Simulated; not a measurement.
**Run report: CS$_{2}$, single-point calculation**

CS$_{2}$, computed with RKS PBE0-D4/def2-TZVPPD.

The geometry is one partner of a complex, in the basis of both. The input adds 3 ghost centres (basis functions without nuclei or electrons, not drawn) at the places of a partner molecule, so the energy is that in the basis of the pair. The geometry comes from this level: PBE0-D4/def2-TZVP.

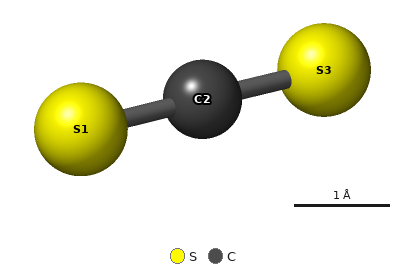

Fig. 1: The input geometry (ball-and-stick view, seen at a tilt; atoms are numbered from 1 in the order of the input). Bond lengths as drawn: C–S 1.55 Å.

Results in brief:

- outcome: converged
- total energy: −22699.9841 eV
- mean-field energy: −22699.9195 eV
- dispersion energy: −0.0646 eV
- SCF solution under orbital rotations: stable
- hardware: 4 threads of AMD EPYC, 15 GiB of memory available, shared host
- wall time: 0.85 s (CPU time 2.9 s)
- peak memory: 0.47 GiB

The input:
```yaml
crystal:
  periodic: [false, false, false]
  atoms:
    - {symbol: S, position_ang: [1.452386, -0.942442, 1.524339]}
    - {symbol: C, position_ang: [0.189226, -0.069422, 1.717148]}
    - {symbol: S, position_ang: [-1.076117, 0.804246, 1.901409]}
basis:
  gaussian:
    orbitals: "def2-TZVPPD.json"
    ghost_atoms:
      - {symbol: Se, position_ang: [-0.352667, -0.018193, -2.373995]}
      - {symbol: H, position_ang: [-1.101300, 0.356255, -1.168846]}
      - {symbol: H, position_ang: [0.888473, -0.130344, -1.600054]}
hamiltonian: {xc: pbe0, dispersion: d4}
```

Launched with:
```bash
dft run in.yaml --threads 4 --pin off --events-out ev --progress --plain --max-ram 9574MiB
```

What the program printed:
```
Functional definition: PBE0
  name "PBE0"
  cite "Adamo & Barone, J. Chem. Phys. 110, 6158 (1999) doi:10.1063/1.478522"
  cite "Perdew, Burke & Ernzerhof, Phys. Rev. Lett. 77, 3865 (1996) doi:10.1103/PhysRevLett.77.3865"
  parent pbe
  parameter a = 0.25
  parameter kappa = 0.804
  parameter beta = 0.06672455060314922
  exchange = (1 - a)*pbe_x(kappa = kappa, mu = beta*pi^2/3) + a*exact_x
  correlation = pbe_c(beta = beta)
1405 factors; their error is unknown
mean field evaluation 1: about -22697.4031 eV, gradient 3.3e1 eV
mean field evaluation 2: about -22690.5418 eV, gradient 6.0e1 eV
mean field evaluation 4: about -22699.8567 eV, gradient 1.2e0 eV
mean field evaluation 8: about -22699.8588 eV, gradient 5.9e-2 eV
mean field -22699.91944317 eV, -834.2066529785 hartree, gradient 4.4e-5 eV, S^2 0.000000; 0 other end points of the search recorded, 0 dependent functions left out
reference -22699.91948908 eV, -834.2066546655 hartree; 19, 19 occupied and 211, 211 virtual orbitals, 1405 factors
Total energy: -22699.98407049 eV, -834.2090279886 hartree
```
